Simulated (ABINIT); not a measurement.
# The band structure of Si

Si in the hexagonal space group P6₃/mmc; a = 3.831 Å and c = 6.333 Å. These bands were taken from an LDA calculation by ABINIT (a plane-wave cutoff of 327 eV). Dots are the computed points. Zero is the top of the valence band.

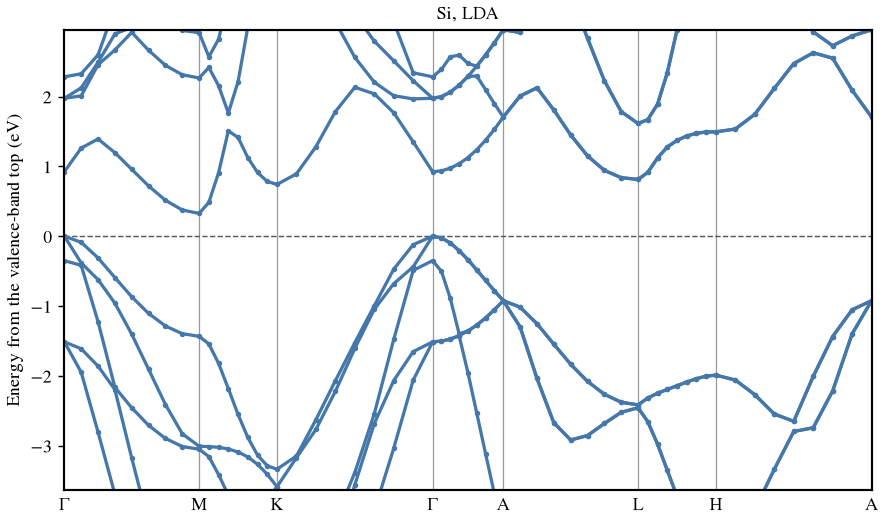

Along this path the valence-band top lies at Γ and the conduction-band bottom at M. The gap between them is 0.33 eV and indirect; the smallest vertical gap is 0.92 eV, at Γ. LDA as a rule gives too small a gap, so the measured one is probably larger. This is not the usual form of Si, which has the space group Fd3̄m.

```
point  highest filled (eV)  lowest empty (eV)  difference (eV)
    Γ                 0.00               0.92             0.92
    M                −1.43               0.33             1.76
    K                −3.34               0.74             4.08
    A                −0.92               1.71             2.63
    L                −2.42               0.81             3.23
    H                −1.99               1.49             3.48
```

Wall times in the study that this comes from, which may hold more runs than are used here (ABINIT, LDA, Si, 4 atoms, cutoff 12 Ha), all on 4 MPI ranks of AMD EPYC 7571, shared host:

| run | k-mesh | wall time |
| --- | --- | --- |
| SCF | 6×6×4 | 11 s |
| bands | – | 12 s |

Each time is that of one step. Some steps read the files of earlier runs, which need not all be listed here.
